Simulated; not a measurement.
# C₂H₆BBrO: a few dozen steps of dynamics

What does C₂H₆BBrO do in its first 60 fs with a Nosé-Hoover thermostat, with the temperature set to 300 K?

The runs use an electronic-structure code, Gaussian basis; revPBE/6-31G*.

### Step 1. Structure used throughout

An earlier PBE0-D4/def2-TZVP relaxation fixed the geometry.

11 atoms, charge 0, spin multiplicity 1.

Atoms are counted from 1 here; the program's logs count them from 0.

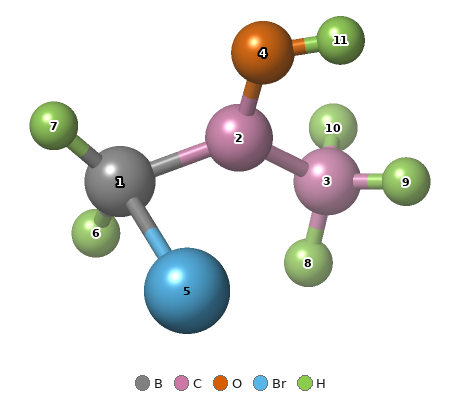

The geometry (boron grey, carbon pink, oxygen orange, bromine blue, hydrogen green); atoms are numbered from 1 in the order of the file.

Coordinates:

```
atom     x (Å)     y (Å)     z (Å)
  B1  -0.97099   1.07841  -0.48416
  C2  -0.20824  -0.25108  -0.17976
  C3   0.75239  -0.42408   0.93888
  O4  -0.47795  -1.31986  -0.88141
 Br5   0.80733   1.47867  -1.57835
  H6  -1.01471   1.85257   0.42902
  H7  -1.88816   0.99671  -1.24530
  H8   1.12325   0.53571   1.28755
  H9   1.59433  -1.07184   0.67579
 H10   0.19704  -0.89876   1.75790
 H11   0.15111  -2.03335  -0.69966
```

### Step 2. The run

The input, in.yaml:

```yaml
crystal:
  periodic: [false, false, false]
  atoms:
    - {symbol: B, position_ang: [-0.970986, 1.078412, -0.484160]}
    - {symbol: C, position_ang: [-0.208242, -0.251078, -0.179760]}
    - {symbol: C, position_ang: [0.752393, -0.424076, 0.938885]}
    - {symbol: O, position_ang: [-0.477951, -1.319862, -0.881406]}
    - {symbol: Br, position_ang: [0.807333, 1.478667, -1.578355]}
    - {symbol: H, position_ang: [-1.014713, 1.852574, 0.429018]}
    - {symbol: H, position_ang: [-1.888157, 0.996711, -1.245297]}
    - {symbol: H, position_ang: [1.123247, 0.535708, 1.287546]}
    - {symbol: H, position_ang: [1.594330, -1.071843, 0.675788]}
    - {symbol: H, position_ang: [0.197037, -0.898763, 1.757901]}
    - {symbol: H, position_ang: [0.151109, -2.033348, -0.699660]}
basis:
  gaussian: {orbitals: "6-31G*"}
hamiltonian: {xc: {name: revPBE}}
md: {timestep: 2 fs, n_steps: 30, ensemble: nvt_nose_hoover, temperature: 300, initial_velocities: maxwell_boltzmann, seed: 961}
```

The run is started by

```
$ dft run in.yaml --threads 4 --pin off --events-out ev --progress --plain --max-ram 10444MiB
```

Log:

```text
Functional definition: revPBE
  name "revPBE"
  cite "Zhang & Yang, Phys. Rev. Lett. 80, 890 (1998) doi:10.1103/PhysRevLett.80.890"
  cite "Perdew, Burke & Ernzerhof, Phys. Rev. Lett. 77, 3865 (1996) doi:10.1103/PhysRevLett.77.3865"
  parameter kappa = 1.245
  parameter beta = 0.06672455060314922
  exchange = pbe_x(kappa = kappa, mu = beta*pi^2/3)
  correlation = pbe_c(beta = beta)
1232 factors; their error is unknown
mean field evaluation 1: about -74918.8907 eV, gradient 5.4e1 eV
mean field evaluation 2: about -74909.3112 eV, gradient 8.3e1 eV
mean field evaluation 4: about -74925.7044 eV, gradient 4.7e0 eV
mean field evaluation 8: about -74925.7511 eV, gradient 7.2e-2 eV
mean field evaluation 16: about -74925.6835 eV, gradient 3.6e-4 eV
mean field -74925.68349154 eV, -2753.4680818619 hartree, gradient 6.2e-5 eV, S^2 0.000000; 0 other end points of the search recorded, 0 dependent functions left out
the calculation of the forces begins
reference -74925.68352565 eV, -2753.4680831152 hartree; 33, 33 occupied and 74, 74 virtual orbitals, 1232 factors
md step     0: t =     0.00 fs  T =   300.0 K  F+E_penalty+E_count = -74925.68349154 eV  E_kin = 0.349002 eV  conserved = -74925.33448955 eV  (28 SCF iters)
these checks for a lower state are left out or cut short: starts, cluster_reference, orbital_swaps, neighbouring_geometries, increment
1232 factors; their error is unknown
mean field -74925.61303053 eV, -2753.4654924673 hartree, gradient 2.4e-5 eV, S^2 0.000000; 0 other end points of the search recorded, 0 dependent functions left out
the calculation of the forces begins
reference -74925.61306467 eV, -2753.4654937219 hartree; 33, 33 occupied and 74, 74 virtual orbitals, 1232 factors
md step     1: t =     2.00 fs  T =   246.4 K  F+E_penalty+E_count = -74925.61303053 eV  E_kin = 0.286703 eV  conserved = -74925.32633303 eV  (31 SCF iters)
these checks for a lower state are left out or cut short: starts, cluster_reference, orbital_swaps, neighbouring_geometries, increment
1232 factors; their error is unknown
mean field evaluation 32: about -74925.5217 eV, gradient 2.5e-5 eV
mean field -74925.52166869 eV, -2753.4621349816 hartree, gradient 2.5e-5 eV, S^2 0.000000; 0 other end points of the search recorded, 0 dependent functions left out
the calculation of the forces begins
reference -74925.52170283 eV, -2753.4621362365 hartree; 33, 33 occupied and 74, 74 virtual orbitals, 1232 factors
md step     2: t =     4.00 fs  T =   168.6 K  F+E_penalty+E_count = -74925.52166869 eV  E_kin = 0.196088 eV  conserved = -74925.32562425 eV  (31 SCF iters)
[... from here on, the SCF cycles and remarks between the steps are left out ...]
md step     3: t =     6.00 fs  T =   107.9 K  F+E_penalty+E_count = -74925.44240448 eV  E_kin = 0.125487 eV  conserved = -74925.31703905 eV  (31 SCF iters)
md step     4: t =     8.00 fs  T =   130.8 K  F+E_penalty+E_count = -74925.47684398 eV  E_kin = 0.152126 eV  conserved = -74925.32498037 eV  (31 SCF iters)
md step     5: t =    10.00 fs  T =   190.1 K  F+E_penalty+E_count = -74925.54464869 eV  E_kin = 0.221168 eV  conserved = -74925.32401464 eV  (31 SCF iters)
md step     6: t =    12.00 fs  T =   235.7 K  F+E_penalty+E_count = -74925.60635368 eV  E_kin = 0.274185 eV  conserved = -74925.33313561 eV  (32 SCF iters)
md step     7: t =    14.00 fs  T =   205.1 K  F+E_penalty+E_count = -74925.56255661 eV  E_kin = 0.238649 eV  conserved = -74925.32537191 eV  (32 SCF iters)
md step     8: t =    16.00 fs  T =   161.0 K  F+E_penalty+E_count = -74925.51019726 eV  E_kin = 0.187333 eV  conserved = -74925.32479581 eV  (32 SCF iters)
md step     9: t =    18.00 fs  T =   133.4 K  F+E_penalty+E_count = -74925.47264779 eV  E_kin = 0.155232 eV  conserved = -74925.31978745 eV  (32 SCF iters)
md step    10: t =    20.00 fs  T =   148.7 K  F+E_penalty+E_count = -74925.49765521 eV  E_kin = 0.172962 eV  conserved = -74925.32756170 eV  (33 SCF iters)
md step    11: t =    22.00 fs  T =   173.7 K  F+E_penalty+E_count = -74925.52079856 eV  E_kin = 0.202051 eV  conserved = -74925.32226061 eV  (32 SCF iters)
md step    12: t =    24.00 fs  T =   204.0 K  F+E_penalty+E_count = -74925.56581766 eV  E_kin = 0.237302 eV  conserved = -74925.33286009 eV  (32 SCF iters)
md step    13: t =    26.00 fs  T =   169.4 K  F+E_penalty+E_count = -74925.51701595 eV  E_kin = 0.197029 eV  conserved = -74925.32521477 eV  (32 SCF iters)
md step    14: t =    28.00 fs  T =   142.0 K  F+E_penalty+E_count = -74925.47796928 eV  E_kin = 0.165182 eV  conserved = -74925.31881799 eV  (32 SCF iters)
md step    15: t =    30.00 fs  T =   168.1 K  F+E_penalty+E_count = -74925.51757105 eV  E_kin = 0.195523 eV  conserved = -74925.32895947 eV  (32 SCF iters)
md step    16: t =    32.00 fs  T =   186.1 K  F+E_penalty+E_count = -74925.52659007 eV  E_kin = 0.216511 eV  conserved = -74925.31807287 eV  (32 SCF iters)
md step    17: t =    34.00 fs  T =   239.9 K  F+E_penalty+E_count = -74925.60472657 eV  E_kin = 0.279120 eV  conserved = -74925.33498316 eV  (30 SCF iters)
md step    18: t =    36.00 fs  T =   225.3 K  F+E_penalty+E_count = -74925.57515533 eV  E_kin = 0.262081 eV  conserved = -74925.32401772 eV  (32 SCF iters)
md step    19: t =    38.00 fs  T =   180.5 K  F+E_penalty+E_count = -74925.52373591 eV  E_kin = 0.209977 eV  conserved = -74925.32612497 eV  (32 SCF iters)
md step    20: t =    40.00 fs  T =   136.7 K  F+E_penalty+E_count = -74925.46820829 eV  E_kin = 0.158977 eV  conserved = -74925.32277422 eV  (32 SCF iters)
md step    21: t =    42.00 fs  T =   119.4 K  F+E_penalty+E_count = -74925.44564815 eV  E_kin = 0.138945 eV  conserved = -74925.32126695 eV  (31 SCF iters)
md step    22: t =    44.00 fs  T =   146.2 K  F+E_penalty+E_count = -74925.47760238 eV  E_kin = 0.170133 eV  conserved = -74925.32317467 eV  (31 SCF iters)
md step    23: t =    46.00 fs  T =   189.4 K  F+E_penalty+E_count = -74925.53410396 eV  E_kin = 0.220299 eV  conserved = -74925.33104085 eV  (31 SCF iters)
md step    24: t =    48.00 fs  T =   194.8 K  F+E_penalty+E_count = -74925.53030836 eV  E_kin = 0.226638 eV  conserved = -74925.32273753 eV  (31 SCF iters)
md step    25: t =    50.00 fs  T =   201.6 K  F+E_penalty+E_count = -74925.54377156 eV  E_kin = 0.234533 eV  conserved = -74925.33027209 eV  (31 SCF iters)
md step    26: t =    52.00 fs  T =   158.8 K  F+E_penalty+E_count = -74925.48689895 eV  E_kin = 0.184688 eV  conserved = -74925.32510084 eV  (31 SCF iters)
md step    27: t =    54.00 fs  T =   134.4 K  F+E_penalty+E_count = -74925.44831859 eV  E_kin = 0.156327 eV  conserved = -74925.31646448 eV  (32 SCF iters)
md step    28: t =    56.00 fs  T =   164.0 K  F+E_penalty+E_count = -74925.49746711 eV  E_kin = 0.190833 eV  conserved = -74925.33280664 eV  (32 SCF iters)
md step    29: t =    58.00 fs  T =   140.9 K  F+E_penalty+E_count = -74925.45185212 eV  E_kin = 0.163883 eV  conserved = -74925.31595413 eV  (32 SCF iters)
these checks for a lower state are left out or cut short: starts, cluster_reference, orbital_swaps, neighbouring_geometries, increment
1232 factors; their error is unknown
mean field -74925.49705807 eV, -2753.4612305582 hartree, gradient 8.7e-6 eV, S^2 0.000000; 0 other end points of the search recorded, 0 dependent functions left out
the calculation of the forces begins
reference -74925.49709227 eV, -2753.4612318150 hartree; 33, 33 occupied and 74, 74 virtual orbitals, 1232 factors
1232 factors; their error is unknown
mean field evaluation 256: about -74925.5541 eV, gradient 2.4e0 eV
mean field -74925.49705807 eV, -2753.4612305582 hartree, gradient 2.0e-5 eV, S^2 0.000000; 1 other end points of the search recorded, 0 dependent functions left out
the calculation of the forces begins
reference -74925.49709227 eV, -2753.4612318150 hartree; 33, 33 occupied and 74, 74 virtual orbitals, 1232 factors
md step    30: t =    60.00 fs  T =   170.6 K  F+E_penalty+E_count = -74925.49705807 eV  E_kin = 0.198463 eV  conserved = -74925.32851877 eV  (30 SCF iters)
Total energy: -74925.49709227 eV, -2753.4612318150 hartree
Atom 0 at    -0.974609     1.101000    -0.402577 Å, force    -0.036602     0.106548     0.340092 eV/Å
Atom 1 at    -0.140111    -0.217723    -0.166774 Å, force    -0.717160    -1.207273     0.190855 eV/Å
Atom 2 at     0.680759    -0.496247     1.088751 Å, force     0.486267    -0.937139    -0.482862 eV/Å
Atom 3 at    -0.447654    -1.340346    -0.919432 Å, force     0.672677     1.430607     0.633914 eV/Å
Atom 4 at     0.805055     1.490693    -1.615082 Å, force    -0.048332    -0.143860     0.005097 eV/Å
Atom 5 at    -0.876386     1.939654     0.495359 Å, force    -0.217824    -0.420456    -0.336154 eV/Å
Atom 6 at    -2.009738     0.940501    -1.020728 Å, force     0.291678     0.280545    -0.115196 eV/Å
Atom 7 at     1.104602     0.408414     1.584483 Å, force    -0.071236    -0.488533    -0.452957 eV/Å
Atom 8 at     1.446269    -1.311731     0.869190 Å, force    -0.156022     0.950311     0.335780 eV/Å
Atom 9 at    -0.006518    -1.003403     1.814785 Å, force    -0.018265     0.397511    -0.275444 eV/Å
Atom 10 at     0.284944    -2.000268    -0.838284 Å, force    -0.185183     0.031739     0.156874 eV/Å
Dipole moment:     0.356159    -0.806247     0.495163 e Å
```

It took 19 s on 4 threads of Intel Xeon 6975P-C, shared host.

### Step 3. The trajectory

Every 2 steps, with energies from the start:

```
time (fs)  T (K)  potential (meV)  conserved (meV)  C2–C3 (Å)
      0.0    300              0.0             0.00      1.485
      4.0    169            161.8             8.87      1.448
      8.0    131            206.6             9.51      1.455
     12.0    236             77.1             1.35      1.505
     16.0    161            173.3             9.69      1.555
     20.0    149            185.8             6.93      1.586
     24.0    204            117.7             1.63      1.578
     28.0    142            205.5            15.67      1.546
     32.0    186            156.9            16.42      1.516
     36.0    225            108.3            10.47      1.486
     40.0    137            215.3            11.72      1.476
     44.0    146            205.9            11.31      1.479
     48.0    195            153.2            11.75      1.482
     52.0    159            196.6             9.39      1.497
     56.0    164            186.0             1.68      1.511
     60.0    171            186.4             5.97      1.526
```

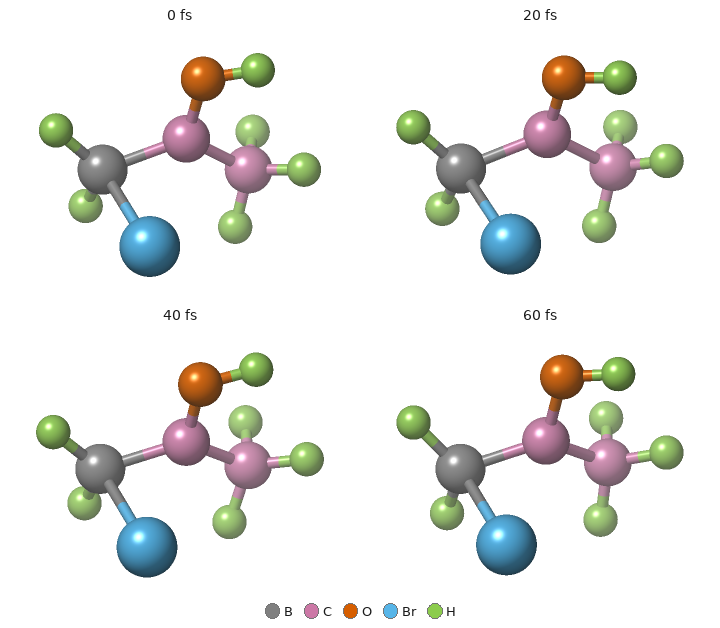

Four frames; sticks are those of the first frame.

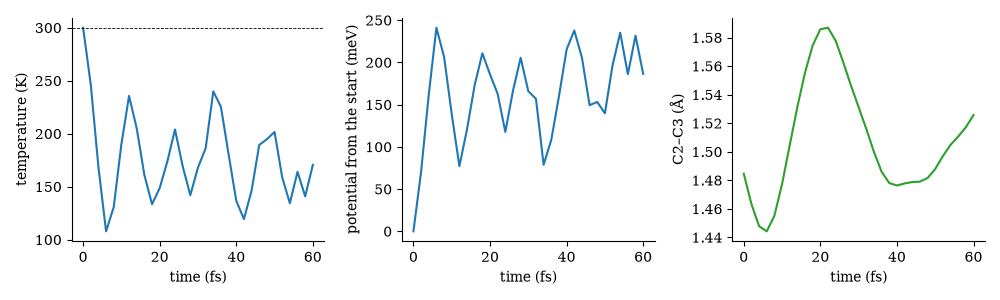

Temperature (the set value dashed), potential energy and the bond that swings most.

Positions (Å) and forces (eV/Å) at 60.0 fs:

```xyz
11

B    -0.975    1.101   -0.403   -0.037    0.107    0.340
C    -0.140   -0.218   -0.167   -0.717   -1.207    0.191
C     0.681   -0.496    1.089    0.486   -0.937   -0.483
O    -0.448   -1.340   -0.919    0.673    1.431    0.634
Br    0.805    1.491   -1.615   -0.048   -0.144    0.005
H    -0.876    1.940    0.495   -0.218   -0.420   -0.336
H    -2.010    0.941   -1.021    0.292    0.281   -0.115
H     1.105    0.408    1.584   -0.071   -0.489   -0.453
H     1.446   -1.312    0.869   -0.156    0.950    0.336
H    -0.007   -1.003    1.815   -0.018    0.398   -0.275
H     0.285   -2.000   -0.838   -0.185    0.032    0.157
```

### Step 4. What came out

| quantity | value |
| --- | --- |
| length | 30 steps of 2.0 fs |
| temperature, first and last frame | 300, 171 K |
| temperature, second half | mean 172 K, from 119 to 240 K |
| swing of the potential | 241 meV |
| largest change of the conserved energy | 18.54 meV |
| range of C2–C3 | 1.444 to 1.587 Å |

In words: The temperature starts at 300 K and ranges from 108 to 300 K; in so small a system it swings widely. The conserved energy moves by 18.54 meV, 7.7 % of the potential's swing. C2–C3 swings most, by 0.14 Å; no bond breaks. A run of 60 fs gives no averages.
